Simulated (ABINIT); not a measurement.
# The band structure of RbBr

RbBr in the cubic space group Fm3̄m; a = 6.854 Å. These bands were taken from a PBE calculation by ABINIT (a plane-wave cutoff of 517 eV). Dots are the computed points. Zero is the top of the valence band.

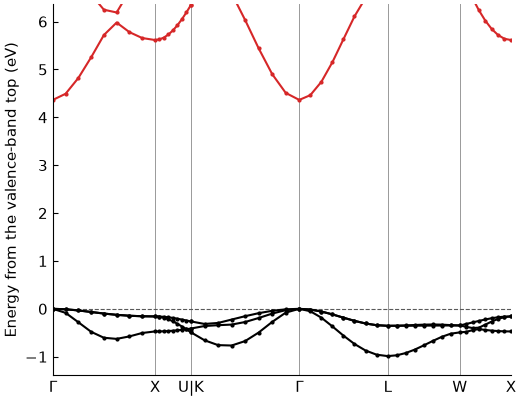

Both band edges lie at Γ on this path. The gap is 4.36 eV and direct on this path, to within 0.01 eV. The top valence bands (3 of them) reach down to −1.0 eV. Gaps from PBE tend to fall short of measured ones, often by a third or more. The run leaves out spin–orbit coupling, which splits some of these bands by up to a few tenths of an eV.

| point | highest filled (eV) | lowest empty (eV) | difference (eV) |
| --- | --- | --- | --- |
| Γ | 0.00 | 4.36 | 4.36 |
| X | −0.16 | 5.62 | 5.77 |
| U | −0.26 | 6.35 | 6.61 |
| K | −0.26 | 6.35 | 6.61 |
| L | −0.35 | 6.82 | 7.17 |
| W | −0.35 | 7.09 | 7.43 |

Some of these levels lie outside the frame of the plot.

Wall times in the study that this comes from, which may hold more runs than are used here (ABINIT, PBE, RbBr, 2 atoms, cutoff 19 Ha), all on 1 thread of Arm Neoverse V1, shared host:

| run | k-mesh | wall time |
| --- | --- | --- |
| SCF | 6×6×6 | 14 s |
| bands | – | 25 s |

Each time is that of one step. Some steps read the files of earlier runs, which need not all be listed here.
